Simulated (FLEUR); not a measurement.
## HfB: 5 runs along one coordinate

System: HfB (Fm-3m, 2 atoms in the cell).
Method: Kohn-Sham DFT of a periodic cell, AM05, all-electron, no spin polarisation (FLEUR MaX-R8.1 (later development tree)).

The 5 runs differ only in the geometry, by an even scaling of the cell at fixed fractional positions. The structure derives from an entry of the Crystallography Open Database.

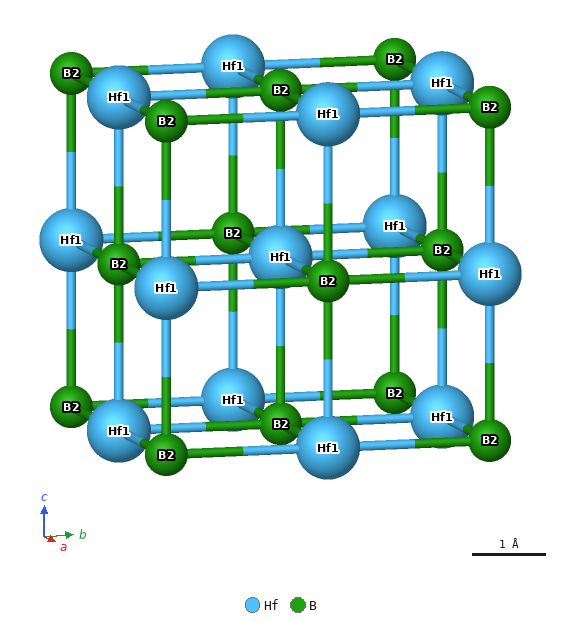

Figure 1. The structure of run 3 (ball-and-stick view of the cell 4 times as large as that of the calculation, set on its symmetry axes, seen slightly off an axis; atoms are numbered from 1 in the order of the input). An atom can appear more than once, as a periodic image.

**Input of run 3**
```
<?xml version="1.0" encoding="UTF-8" standalone="no"?>
<fleurInput fleurInputVersion="0.39">
   <comment>
      HfB                                                                                                 
   </comment>
   <calculationSetup>
      <cutoffs Kmax="4.8" Gmax="14.9" GmaxXC="14.9" numbands="0"/>
      <scfLoop itmax="60" minDistance="0.00001" maxIterBroyd="15" imix="Anderson" alpha="0.05" precondParam="0.0" spinf="2.0" sdNocoIR="T"/>
      <coreElectrons ctail="T" frcor="F" kcrel="0" coretail_lmax="0"/>
      <xcFunctional name="LibXC" relativisticCorrections="F">
         <LibXCName exchange="gga_x_am05" correlation="gga_c_am05"/>
      </xcFunctional>
      <magnetism jspins="1"/>
      <soc l_soc="F" theta="0.0" phi="0.0" spav="F"/>
      <expertModes spex="0" secvar="F"/>
      <geometryOptimization l_f="F" forcealpha="1.0" forcemix="BFGS" epsdisp="0.00001" epsforce="0.00001"/>
      <ldaU l_linMix="F" mixParam="0.05" spinf="1.0"/>
   </calculationSetup>
   <cell>
      <bzIntegration valenceElectrons="29.0" mode="hist" fermiSmearingEnergy="0.00183747">
         <kPointListSelection listName="default-1"/>
         <!-- k-points included here -->
         <xi:include xmlns:xi="http://www.w3.org/2001/XInclude" href="kpts.xml"> </xi:include>
      </bzIntegration>
      <!-- symmetry operations included here -->
      <xi:include xmlns:xi="http://www.w3.org/2001/XInclude" href="sym.xml"> </xi:include>
      <bulkLattice scale="1.0000000000">
         <bravaisMatrix>
            <row-1>    0.0000000000000000     4.3652673478260002     4.3652673478260002</row-1>
            <row-2>    4.3652673478260002     0.0000000000000000     4.3652673478260002</row-2>
            <row-3>    4.3652673478260002     4.3652673478260002     0.0000000000000000</row-3>
         </bravaisMatrix>
      </bulkLattice>
   </cell>
   <atomSpecies>
      <species name="Hafnium (Hf)" element="Hf" atomicNumber="72">
         <mtSphere radius="2.42" gridPoints="827" logIncrement="0.016"/>
         <atomicCutoffs lmax="10" lnonsphr="10"/>
         <electronConfig flipSpins="F">
            <coreConfig>(1s1/2) (2s1/2) (2p1/2) (2p3/2) (3s1/2) (3p1/2) (3p3/2) (4s1/2) (3d3/2) (3d5/2) (4p1/2) (4p3/2) (4d3/2) (4d5/2)</coreConfig>
            <valenceConfig>(5s1/2) (5p1/2) (5p3/2) (6s1/2) (4f5/2) (4f7/2) (5d3/2) (5d5/2)</valenceConfig>
            <stateOccupation state="(5d3/2)" spinUp="0.400000" spinDown="0.400000"/>
            <stateOccupation state="(5d5/2)" spinUp="0.600000" spinDown="0.600000"/>
         </electronConfig>
         <energyParameters s="6" p="6" d="5" f="4"/>
         <lo type="SCLO" l="0" n="5" eDeriv="0"/>
         <lo type="SCLO" l="1" n="5" eDeriv="0"/>
         <lo type="SCLO" l="2" n="5" eDeriv="2"/>
         <lo type="SCLO" l="3" n="4" eDeriv="2"/>
      </species>
      <species name="Boron (B)" element="B" atomicNumber="5">
         <mtSphere radius="1.5" gridPoints="513" logIncrement="0.02"/>
         <atomicCutoffs lmax="8" lnonsphr="8"/>
         <electronConfig flipSpins="F">
            <coreConfig>(1s1/2)</coreConfig>
            <valenceConfig>(2s1/2) (2p1/2) (2p3/2)</valenceConfig>
            <stateOccupation state="(2p1/2)" spinUp="0.166667" spinDown="0.166667"/>
            <stateOccupation state="(2p3/2)" spinUp="0.333333" spinDown="0.333333"/>
         </electronConfig>
         <energyParameters s="2" p="2" d="3" f="4"/>
         <lo type="SCLO" l="0" n="2" eDeriv="2"/>
         <lo type="SCLO" l="1" n="2" eDeriv="2"/>
         <lo type="SCLO" l="2" n="3" eDeriv="2"/>
      </species>
   </atomSpecies>
   <atomGroups>
      <atomGroup species="Hafnium (Hf)">
         <relPos label="                   1">1.000/2.000 1.000/2.000 1.000/2.000</relPos>
         <force calculate="T" relaxXYZ="TTT"/>
      </atomGroup>
      <atomGroup species="Boron (B)">
         <relPos label="                   2">.0000000000 .0000000000 .0000000000</relPos>
         <force calculate="T" relaxXYZ="TTT"/>
      </atomGroup>
   </atomGroups>
   <output dos="F" band="F" slice="F">
      <checks vchk="F" cdinf="F"/>
      <bandDOS minEnergy="-.5*Htr" maxEnergy="0.5*Htr" sigma="0.015" storeEVData="T"/>
      <vacuumDOS vacdos="F" integ="F" star="F" nstars="0" locx1="0.0" locy1="0.0" locx2="0.0" locy2="0.0" nstm="0" tworkf="0.0"/>
      <unfoldingBand unfoldBand="F" supercellX="1" supercellY="1" supercellZ="1"/>
      <plotting iplot="0" polar="F">
         <plot TwoD="T" vec1="  1.0  0.0  0.0" vec2="  0.0  1.0  0.0" vec3="  0.0  0.0  1.0" zero="  0.0  0.0  0.0" file="plot"/>
      </plotting>
      <chargeDensitySlicing numkpt="0" minEigenval="0.0" maxEigenval="0.0" nnne="0" pallst="F"/>
      <specialOutput eonly="F"/>
      <moessbauerParams electricFieldGradient="T" isomerShift="T" coreHyperfine="T" valenceHyperfine="T"/>
      <magneticCircularDichroism mcd="F" energyLo="-10.0" energyUp="0.0"/>
   </output>
  <!-- We include the file relax.xml here to enable relaxations (see documentation) -->
  <xi:include xmlns:xi="http://www.w3.org/2001/XInclude" href="relax.xml"> <xi:fallback/> </xi:include>
</fleurInput>
```

Command:
```bash
inpgen -f crystal.txt -profile fastHighL; fleur_MPI
```

Run 4 has the same physical settings and fractional positions; its lattice vectors (Å) are:
```
   0.000000    2.340398    2.340398
   2.340398    0.000000    2.340398
   2.340398    2.340398    0.000000
```

**Results, with one run withheld**

```tsv
run	volume per atom (Å³)	free energy per atom, from the lowest run given (meV)
1	11.587	213.03
2	11.833	156.19
3	12.326	70.40
4	12.819	?
5	13.066	0.00
```

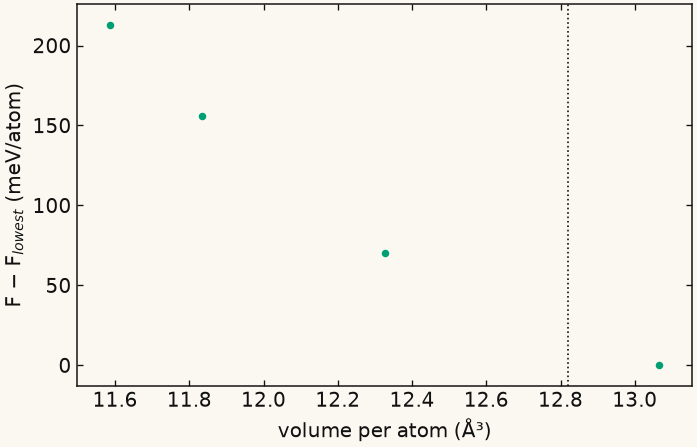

Figure 2. Free energy per atom of the runs given; the dotted line marks run 4.

Estimate the energy of run 4 from the others.

A quadratic polynomial in V^(−2/3) (the Birch–Murnaghan form), fitted to the 4 runs given, misses them by at most 0.01 meV per atom. With x = V^(−2/3) − 0.18888 Å⁻², it reads F = 91.862 + 15381 x + 5.4784e+05 x² (meV per atom). At run 4 it gives 16.62 meV per atom, and the run itself gives 16.59. The fit has no minimum inside this range.

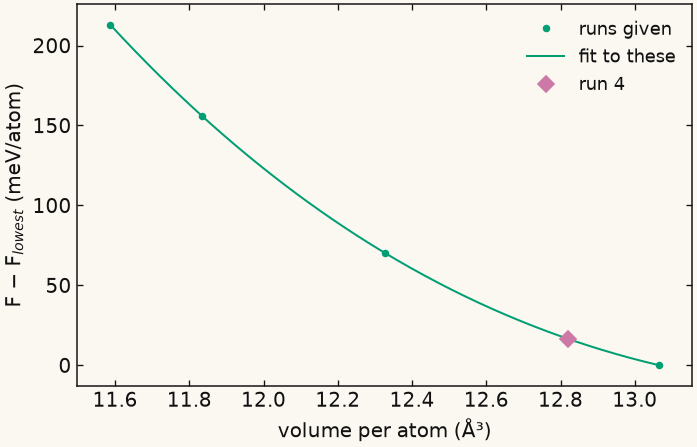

Figure 3. The fit and the withheld run.

**End of the output (run 4)**
```
[...]

 Iteration:     8   Distance:       0.04121041 me/bohr^3
Nuclear radius smaller than smallest radial mesh point for atom type 2 -- skipping its core isomer shift
Nuclear radius smaller than smallest radial mesh point for atom type 2 -- skipping its isomer shift

 Iteration:     9   Distance:       0.02766375 me/bohr^3
Nuclear radius smaller than smallest radial mesh point for atom type 2 -- skipping its core isomer shift
Nuclear radius smaller than smallest radial mesh point for atom type 2 -- skipping its isomer shift

 Iteration:    10   Distance:       0.00338661 me/bohr^3
Nuclear radius smaller than smallest radial mesh point for atom type 2 -- skipping its core isomer shift
Nuclear radius smaller than smallest radial mesh point for atom type 2 -- skipping its isomer shift

 Iteration:    11   Distance:       0.00322013 me/bohr^3
Nuclear radius smaller than smallest radial mesh point for atom type 2 -- skipping its core isomer shift
Nuclear radius smaller than smallest radial mesh point for atom type 2 -- skipping its isomer shift

 Iteration:    12   Distance:       0.00086760 me/bohr^3
Nuclear radius smaller than smallest radial mesh point for atom type 2 -- skipping its core isomer shift
Nuclear radius smaller than smallest radial mesh point for atom type 2 -- skipping its isomer shift

 Iteration:    13   Distance:       0.00003570 me/bohr^3
Nuclear radius smaller than smallest radial mesh point for atom type 2 -- skipping its core isomer shift
Nuclear radius smaller than smallest radial mesh point for atom type 2 -- skipping its isomer shift

 Iteration:    14   Distance:       0.00001945 me/bohr^3
Nuclear radius smaller than smallest radial mesh point for atom type 2 -- skipping its core isomer shift
Nuclear radius smaller than smallest radial mesh point for atom type 2 -- skipping its isomer shift

 Iteration:    15   Distance:       0.00000071 me/bohr^3

 ********************************************************************
 Run finished successfully
 Stop message:
   all done
 ********************************************************************
```

Notes: Spin–orbit coupling is left out, which matters for Hf.

Cost: 5 timed runs behind this (AM05 equation of state; inputs of 2 atoms) needed 33 to 39 s of wall time each (median 36 s), on one thread of Arm Neoverse V2. The hosts were shared, so the times are rough.
